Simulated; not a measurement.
# C₂H₁₀BN₃: a spread of methods and bases, part 2 of 2

Gaussian basis; the settings change from run to run. The steps go on from the part before.

## Step 7: HSE06/def2-SVPD

This run has charge -1, multiplicity 2, density fitting with cc-pVTZ-jkfit, finite nuclei.

The input, in.yaml:

```yaml
crystal:
  periodic: [false, false, false]
  atoms:
    - {symbol: C, position_ang: [-0.105930, -0.863635, 1.529637]}
    - {symbol: N, position_ang: [0.300599, -0.270627, 0.286655]}
    - {symbol: C, position_ang: [1.672738, -0.531874, -0.046053]}
    - {symbol: B, position_ang: [-0.573404, 0.505909, -0.536069]}
    - {symbol: N, position_ang: [-0.199853, 0.837982, -1.875762]}
    - {symbol: N, position_ang: [-1.831255, 0.958614, -0.028691]}
    - {symbol: H, position_ang: [0.165677, -1.927574, 1.563339]}
    - {symbol: H, position_ang: [-1.187827, -0.805716, 1.649977]}
    - {symbol: H, position_ang: [0.367974, -0.382390, 2.398337]}
    - {symbol: H, position_ang: [1.990138, 0.083088, -0.888308]}
    - {symbol: H, position_ang: [2.333587, -0.289294, 0.797419]}
    - {symbol: H, position_ang: [1.848279, -1.588041, -0.299765]}
    - {symbol: H, position_ang: [0.466907, 0.303577, -2.400474]}
    - {symbol: H, position_ang: [-0.778585, 1.417654, -2.454798]}
    - {symbol: H, position_ang: [-2.013969, 1.063072, 0.951707]}
    - {symbol: H, position_ang: [-2.477877, 1.466756, -0.603047]}
basis:
  gaussian: {orbitals: def2-SVPD, fitting: {mean_field: cc-pVTZ-jkfit}, nuclear_model: gaussian}
total_charge: -1
magnetization: {spin_polarized: true, initial_magnetization: 1}
hamiltonian: {xc: {name: HSE06}}
```

Command:

```sh
$ dft run in.yaml --threads 4 --pin off --events-out ev --progress --plain --max-ram 11315MiB
```

Standard output, shortened:

```text
Functional definition: HSE06
  name "HSE06"
  cite "Heyd, Scuseria & Ernzerhof, J. Chem. Phys. 118, 8207 (2003) doi:10.1063/1.1564060"
  cite "Krukau, Vydrov, Izmaylov & Scuseria, J. Chem. Phys. 125, 224106 (2006) doi:10.1063/1.2404663"
  cite "Heyd & Scuseria, J. Chem. Phys. 120, 7274 (2004) doi:10.1063/1.1668634"
  cite "Ernzerhof & Perdew, J. Chem. Phys. 109, 3313 (1998) doi:10.1063/1.476928"
  cite "Perdew, Burke & Ernzerhof, Phys. Rev. Lett. 77, 3865 (1996) doi:10.1103/PhysRevLett.77.3865"
  parent pbe
[...]
  # The whole range is PBE's own exchange, as in plane waves. The composition of these papers is wPBEh.
[...]
774 factors; integrals over basis functions are off by at most 1.1e-1 eV
774 factors; integrals over basis functions are off by at most 1.9e-7 eV
[...]
mean field -7371.38701960 eV, -270.8934764647 hartree, gradient 3.8e-5 eV, S^2 0.750128; 2 other end points of the search recorded, 0 dependent functions left out
reference -7371.38707875 eV, -270.8934786383 hartree; 25, 24 occupied and 175, 176 virtual orbitals, 774 factors
Total energy: -7371.38707875 eV, -270.8934786383 hartree
```

Wall time 10 s (4 threads of Arm Neoverse V1, shared host); peak memory 0.87 GiB.

⟨S²⟩ 0.750.

## Step 8: r2SCAN/def2-mTZVPP

Changes to in.yaml since step 7:

```diff
@@ -20,5 +20,4 @@
 basis:
-  gaussian: {orbitals: def2-SVPD, fitting: {mean_field: cc-pVTZ-jkfit}, nuclear_model: gaussian}
-total_charge: -1
-magnetization: {spin_polarized: true, initial_magnetization: 1}
-hamiltonian: {xc: {name: HSE06}}
+  gaussian: {orbitals: def2-mTZVPP}
+hamiltonian: {xc: {name: r2SCAN}}
+output: {forces: true}
```

The command is unchanged.

Standard output, shortened:

```text
Functional definition: r2SCAN
  name "r2SCAN"
  cite "Furness, Kaplan, Ning, Perdew & Sun, J. Phys. Chem. Lett. 11, 8208 (2020) doi:10.1021/acs.jpclett.0c02405"
  cite "Furness, Kaplan, Ning, Perdew & Sun, J. Phys. Chem. Lett. 11, 9248 (2020) doi:10.1021/acs.jpclett.0c03077"
  parent r2scan
[...]
1584 factors; their error is unknown
[...]
mean field -7384.60045894 eV, -271.3790614041 hartree, gradient 1.7e-5 eV, S^2 0.000000; 0 other end points of the search recorded, 0 dependent functions left out
[...]
reference -7384.60046903 eV, -271.3790617747 hartree; 24, 24 occupied and 155, 155 virtual orbitals, 1584 factors
Total energy: -7384.60046903 eV, -271.3790617747 hartree
Atom 0 at    -0.105930    -0.863635     1.529637 Å, force    -0.060803    -0.121922     0.245420 eV/Å
Atom 1 at     0.300599    -0.270627     0.286655 Å, force    -0.143585     0.125058    -0.132550 eV/Å
[...]
Atom 6 at     0.165677    -1.927574     1.563339 Å, force     0.013215    -0.041821    -0.002646 eV/Å
Atom 7 at    -1.187827    -0.805716     1.649977 Å, force    -0.033020     0.002760    -0.004791 eV/Å
Atom 8 at     0.367974    -0.382390     2.398337 Å, force     0.024215     0.021818     0.034883 eV/Å
Atom 9 at     1.990138     0.083088    -0.888308 Å, force     0.003590     0.023900    -0.022376 eV/Å
Atom 10 at     2.333587    -0.289294     0.797419 Å, force     0.023212     0.009732     0.035754 eV/Å
Atom 11 at     1.848279    -1.588041    -0.299765 Å, force     0.004181    -0.047514    -0.007928 eV/Å
Atom 12 at     0.466907     0.303577    -2.400474 Å, force     0.049048    -0.053169    -0.076399 eV/Å
Atom 13 at    -0.778585     1.417654    -2.454798 Å, force    -0.057798     0.040947    -0.071412 eV/Å
Atom 14 at    -2.013969     1.063072     0.951707 Å, force    -0.030987     0.036899     0.093831 eV/Å
Atom 15 at    -2.477877     1.466756    -0.603047 Å, force    -0.063413     0.066578    -0.042362 eV/Å
Dipole moment:    -0.053560     0.047820    -0.050235 e Å
```

It took 3.8 s on 4 threads of Arm Neoverse V1, shared host; peak memory 0.71 GiB.

Largest force 0.282 eV/Å, dipole 0.42 D.

## Step 9: PBE/6-31++G**

This run has a point charge of 1.00 e beside it.

Changes to in.yaml since step 8:

```diff
@@ -20,4 +20,4 @@
 basis:
-  gaussian: {orbitals: def2-mTZVPP}
-hamiltonian: {xc: {name: r2SCAN}}
+  gaussian: {orbitals: "6-31++G**", point_charges: [{charge: 1.00, position_ang: [5.252, 0.170, 0.497]}]}
+hamiltonian: {xc: {name: PBE}}
 output: {forces: true}
```

The command is unchanged.

Standard output, shortened:

```text
Functional definition: PBE
  name "PBE"
  cite "Perdew, Burke & Ernzerhof, Phys. Rev. Lett. 77, 3865 (1996) doi:10.1103/PhysRevLett.77.3865"
  parent pbe
[...]
1789 factors; their error is unknown
[...]
mean field -7377.51488073 eV, -271.1186712077 hartree, gradient 3.3e-5 eV, S^2 0.000000; 2 other end points of the search recorded, 0 dependent functions left out
[...]
reference -7377.51497372 eV, -271.1186746249 hartree; 24, 24 occupied and 150, 150 virtual orbitals, 1789 factors
Total energy: -7377.51497372 eV, -271.1186746249 hartree
Atom 0 at    -0.105930    -0.863635     1.529637 Å, force    -0.069050    -0.210150     0.249221 eV/Å
Atom 1 at     0.300599    -0.270627     0.286655 Å, force     0.766598    -0.257322     0.148168 eV/Å
Atom 2 at     1.672738    -0.531874    -0.046053 Å, force    -0.526966    -0.144780    -0.421718 eV/Å
[...]
Atom 6 at     0.165677    -1.927574     1.563339 Å, force     0.050183    -0.323620     0.014381 eV/Å
Atom 7 at    -1.187827    -0.805716     1.649977 Å, force    -0.287245     0.004800     0.035149 eV/Å
Atom 8 at     0.367974    -0.382390     2.398337 Å, force     0.157475     0.182742     0.274629 eV/Å
Atom 9 at     1.990138     0.083088    -0.888308 Å, force     0.041394     0.248197    -0.421745 eV/Å
Atom 10 at     2.333587    -0.289294     0.797419 Å, force     0.608846     0.192519     0.722368 eV/Å
Atom 11 at     1.848279    -1.588041    -0.299765 Å, force     0.089570    -0.303821    -0.010006 eV/Å
Atom 12 at     0.466907     0.303577    -2.400474 Å, force     0.266695    -0.297106    -0.397170 eV/Å
Atom 13 at    -0.778585     1.417654    -2.454798 Å, force    -0.297690     0.319765    -0.335618 eV/Å
Atom 14 at    -2.013969     1.063072     0.951707 Å, force    -0.179331     0.084124     0.527452 eV/Å
Atom 15 at    -2.477877     1.466756    -0.603047 Å, force    -0.394494     0.239109    -0.303065 eV/Å
Dipole moment:    -0.694631     0.039226    -0.157108 e Å
```

It took 3.3 s on 4 threads of Arm Neoverse V1, shared host; peak memory 0.71 GiB.

Largest force 0.964 eV/Å, dipole 3.43 D.

## Step 10: wB97/aug-cc-pVDZ

This run has atoms shaken by 0.03 Å.

The input, in.yaml:

```yaml
crystal:
  periodic: [false, false, false]
  atoms:
    - {symbol: C, position_ang: [-0.090028, -0.874887, 1.531120]}
    - {symbol: N, position_ang: [0.322740, -0.248548, 0.273727]}
    - {symbol: C, position_ang: [1.694676, -0.514362, -0.097493]}
    - {symbol: B, position_ang: [-0.559635, 0.554660, -0.543210]}
    - {symbol: N, position_ang: [-0.186430, 0.823607, -1.828666]}
    - {symbol: N, position_ang: [-1.873215, 0.991589, -0.021391]}
    - {symbol: H, position_ang: [0.163970, -1.905373, 1.530945]}
    - {symbol: H, position_ang: [-1.214811, -0.812352, 1.626940]}
    - {symbol: H, position_ang: [0.355058, -0.390674, 2.407618]}
    - {symbol: H, position_ang: [2.033813, 0.027706, -0.862066]}
    - {symbol: H, position_ang: [2.374122, -0.315263, 0.792453]}
    - {symbol: H, position_ang: [1.872753, -1.528444, -0.335679]}
    - {symbol: H, position_ang: [0.492733, 0.316127, -2.368324]}
    - {symbol: H, position_ang: [-0.812115, 1.392530, -2.480574]}
    - {symbol: H, position_ang: [-2.015944, 1.031648, 0.928318]}
    - {symbol: H, position_ang: [-2.458097, 1.495129, -0.563443]}
basis:
  gaussian: {orbitals: aug-cc-pVDZ}
hamiltonian: {xc: {name: wB97}}
output: {forces: true}
```

The command is unchanged.

Standard output, shortened:

```text
Functional definition: wB97
  name "wB97"
  cite "Chai & Head-Gordon, J. Chem. Phys. 128, 084106 (2008) doi:10.1063/1.2834918"
  cite "Becke, J. Chem. Phys. 107, 8554 (1997) doi:10.1063/1.475007"
[...]
  # The coefficients of nought are those of the uniform gas.
[...]
      + integral(e_c_pw_opposite_spin*poly(b97_u_opposite, 1, cos1, cos2, cos3, cos4))
2011 factors; their error is unknown
1135 factors; integrals over basis functions are off by at most 6.3e-6 eV
[...]
mean field -7385.38018664 eV, -271.4077158685 hartree, gradient 2.3e-5 eV, S^2 0.000000; 0 other end points of the search recorded, 0 dependent functions left out
[...]
reference -7385.38016308 eV, -271.4077150028 hartree; 24, 24 occupied and 204, 204 virtual orbitals, 2011 factors
Total energy: -7385.38016308 eV, -271.4077150028 hartree
[...]
Atom 6 at     0.163970    -1.905373     1.530945 Å, force     0.433290    -1.504653     0.067041 eV/Å
Atom 7 at    -1.214811    -0.812352     1.626940 Å, force     1.000577    -0.072698    -0.050808 eV/Å
Atom 8 at     0.355058    -0.390674     2.407618 Å, force     0.202124     0.110323     0.236741 eV/Å
Atom 9 at     2.033813     0.027706    -0.862066 Å, force     1.275902     2.816632    -3.477957 eV/Å
Atom 10 at     2.374122    -0.315263     0.792453 Å, force    -0.484122     0.008881    -0.734803 eV/Å
Atom 11 at     1.872753    -1.528444    -0.335679 Å, force     0.079074    -1.889846    -0.416728 eV/Å
Atom 12 at     0.492733     0.316127    -2.368324 Å, force     0.180174    -0.143578     0.144797 eV/Å
Atom 13 at    -0.812115     1.392530    -2.480574 Å, force     1.323638    -1.173380     1.483548 eV/Å
Atom 14 at    -2.015944     1.031648     0.928318 Å, force    -0.584011     0.267074     2.468904 eV/Å
Atom 15 at    -2.458097     1.495129    -0.563443 Å, force    -2.448492     2.076082    -2.004105 eV/Å
Dipole moment:     0.012328     0.024140    -0.134145 e Å
```

Wall time 12 s (4 threads of Arm Neoverse V1, shared host); peak memory 0.72 GiB.

Largest force 5.186 eV/Å, dipole 0.66 D.

## Step 11: The runs in one table

```tsv
level	charge	multiplicity	geometry	functions	energy (eV)	time
B2PLYP/pcseg-2	0	3	relaxed	320	-7377.535	98 s
wB97X/cc-pVDZ	0	1	shaken, point charge	134	-7381.354	20 s
revPBE/aug-cc-pVDZ	0	1	shaken	228	-7384.453	19 s
PBE-QIDH/def2-TZVPP	-1	2	relaxed, point charge	326	-7378.252	81 s
SVWN5/6-31G	0	1	shaken	74	-7310.297	0.65 s
HSE06/def2-SVPD	-1	2	relaxed	200	-7371.387	10 s
r2SCAN/def2-mTZVPP	0	1	relaxed	179	-7384.600	3.8 s
PBE/6-31++G**	0	1	relaxed, point charge	174	-7377.515	3.3 s
wB97/aug-cc-pVDZ	0	1	shaken	228	-7385.380	12 s
```

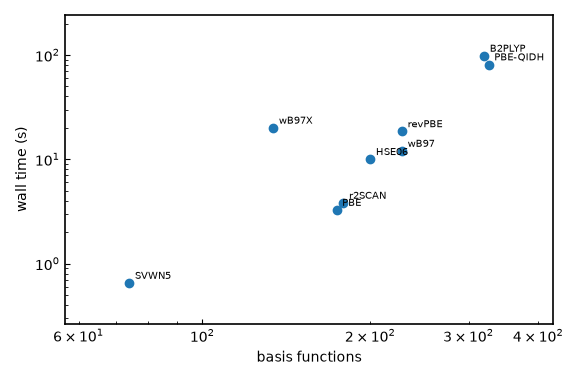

Wall time against the number of basis functions (shared host).

## Step 12: Outcome

What follows sums up all 2 parts.

```
quantity                 value
    runs                     9
quickest   SVWN5/6-31G, 0.65 s
 slowest  B2PLYP/pcseg-2, 98 s
```

In words: The runs differ in state or geometry as well as level, so their energies can't be set against each other. B2PLYP/pcseg-2 took 151 times as long as SVWN5/6-31G. The jobs differ in tasks and options as well as level. At the PBE0-D4/def2-TZVP geometry and in the same state, the sound runs without point charges leave forces up to 0.28 eV/Å (r2SCAN/def2-mTZVPP), against 5.2 eV/Å where the atoms were moved.
